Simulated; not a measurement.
# Infrared spectrum of AgBr from first principles

AgBr in the cubic space group Fm3̄m; a = 5.839 Å. The modes were computed with PBE by linear response (a plane-wave cutoff of 1116 eV and 8 × 8 × 8 k-points). Each line is drawn with a width of 4 cm⁻¹, chosen for the plot; the lines are those of transverse modes, and the longitudinal ones of polar modes lie higher.

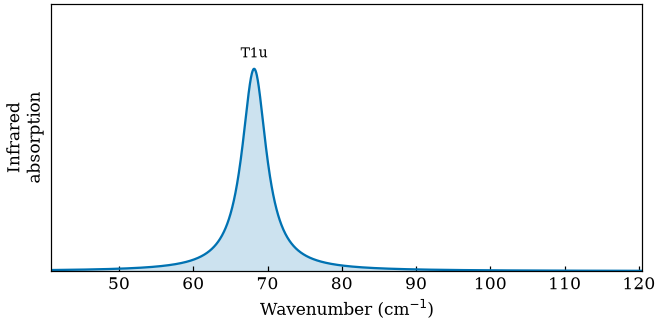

With two atoms in the primitive cell there are 3 optical modes. The two transverse ones lie at 68.2 cm⁻¹; the longitudinal one is lifted by its electric field. The vibrations raise the dielectric constant from 5.91 (electrons alone) to 16.96. By the Lyddane–Sachs–Teller relation the longitudinal partner of the single infrared mode then lies at 115 cm⁻¹.

Measured cost: 34 s on 4 threads of Arm Neoverse V2, shared host (DFPT phonons, PBE, AgBr, 2 atoms, k-mesh 8×8×8, cutoff 1115.7 eV).
